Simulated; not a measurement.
# SeS: one candidate of a structure search

Aim: relax a trial structure of SeS and see where it ends.

Program: an electronic-structure code. Level of theory: DFT PBE, scalar-relativistic, plane waves, PAW. These are calculated values, not measurements.

2 further runs of the same task are left out: 1 that didn't finish, 1 set aside as unsound or not needed.

## (1) The starting structure

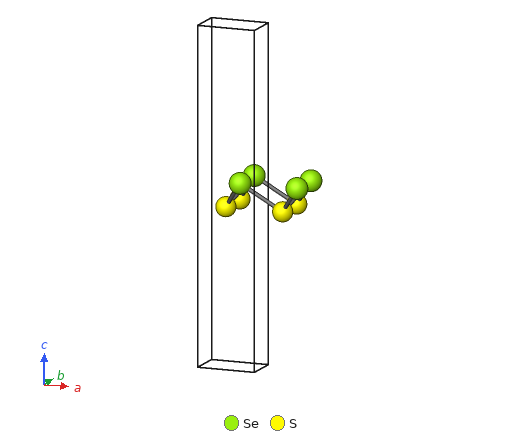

The starting structure, seen slightly off an axis (selenium green, sulfur yellow). 2×2×1 cells are drawn.

As a file:

```xyz
2
Lattice="3.4906 0.0000 0.0000 -1.7453 3.0230 0.0000 0.0000 0.0000 16.0000" Properties=species:S:1:pos:R:3 pbc="T T F"
Se    1.7453    1.0077    8.6466
S     0.0000    2.0153    7.3534
```

A structure generator made this guess: Janus sheet modelled on a layer of P. The dimensions are guesses.

It is a sheet, periodic along a and b, with vacuum along c; volumes and pressures of the box carry no meaning, and space groups named for it are those of the box.

## (2) The guess as it stands, on a coarse mesh

input.yaml reads:

```yaml
crystal:
  lattice:
    - [3.49061866, 0.0, 0.0]
    - [-1.74530933, 3.02296506, 0.0]
    - [0.0, 0.0, 16.0]
  atoms:
    - { symbol: Se, position: [0.66666667, 0.33333333, 0.54041394] }
    - { symbol: S, position: [0.33333333, 0.66666667, 0.45958606] }
  periodic: [true, true, false]
basis:
  ecutwfc: 420
kpoints:
  mp_grid: { grid: [6, 6, 1] }
hamiltonian:
  xc: pbe
scf:
  occupations: { method: gaussian, width: 0.1 }
  lower_state_search: "off"
output:
  forces: true
  stress: true
  eigenvalues: true
```

The run is started by

```
$ dft run input.yaml --threads 1 --pin off --max-ram 2048MiB --backend cpu --events-out ev --progress --plain --runs-dir out
```

What it wrote, cut to the lines that bear on the results:

```text
Warning: crystal.periodic: the lattice vector that does not repeat stood 0.000° off the slab's normal, 16.000 Å along it as the deck builds it. The run solves the slab on a vector along the normal, 26.386 Å long, with every atom where it was (on the deck's vector they left 14.71 Å outside [...]
Warning: the atoms were moved onto the symmetric positions of the space group found under crystal.symmetry.tolerance 1.0e-5 (fractional; no operation is sought that the atoms, as they stand in a round, miss by more than twice it, and no atom is moved by as much as it), and the run uses [...]
Warning: RAYON_NUM_THREADS=1 ignored (pool sized by the plan → 1); use --threads N
[...]
Pseudopotentials: kind: paw
Pseudopotential: Se, paw, valence charge 16, recommended cutoff 420 eV (normal), Se.paw
Pseudopotential: S, paw, valence charge 6, recommended cutoff 420 eV (normal), S.paw
Functional definition: PBE
[...]
Crystal: 2 atoms, lattice volume = 278.431 Å³
[...]
k-points: 7 of 36 (time reversal used)
[...]
SCF iter   1: F=—  HF=-6369.268525 eV  |F-HF|=—  |Δ(HF+E_count)|=         —  Δρ=5.12e-3  dr2=1.57e-1  ethr=1.77e-3  ⟨swp⟩=10.4  Hψ=815  notcnv=0
[...]
SCF iter   7: F=-6369.232198 eV  HF=-6369.232198 eV  |F-HF|=1.78e-7  |Δ(HF+E_count)|=   6.73e-7  Δρ=3.56e-6  dr2=2.97e-8  ethr=4.55e-10  ⟨swp⟩=13.0  Hψ=676  notcnv=0
[...]
SCF converged after 7 iterations
Free energy (F): -6369.232198 eV
[...]
E sigma→0 (E₀):  -6369.230078 eV
Entropy (-TS):   -0.004242 eV (-2.121 meV/atom)
Fermi energy:    -4.497461 eV
[...]
--- Forces (eV/Å), atoms counted from 1 ---
  atom   1  Se     0.00000000    -0.00000000     1.39015977
  atom   2  S     -0.00000000     0.00000000    -1.39017895
[...]
--- 2D stress c σ (N/m, compression-positive) ---
        1.269061       0.000000       0.000000
        0.000000       1.269061       0.000000
        0.000000       0.000000       0.000000
  P = ½ c Tr σ = 1.2691 N/m
--- Band table (eV; the first three rows and the last of 7) ---
  k-point 0: bands = ["-54.1573", "-54.1573", "-54.1023", "-54.1023", "-54.0841", "-21.9485", "-15.6627", "-8.2765", "-8.2765", "-7.8872", "-6.1264", "-4.4169", "-4.4169", "-0.7539", "-0.3778"]
[...]
```

Wall time 3.1 s (1 thread of Arm Neoverse V1, shared host); peak memory 0.37 GiB.

The probe gives largest force 1.39 eV/Å, gap on this mesh 0.22 eV. A guess like this is first relaxed loosely on the coarse mesh.

(Continued in part 2 of 3.)
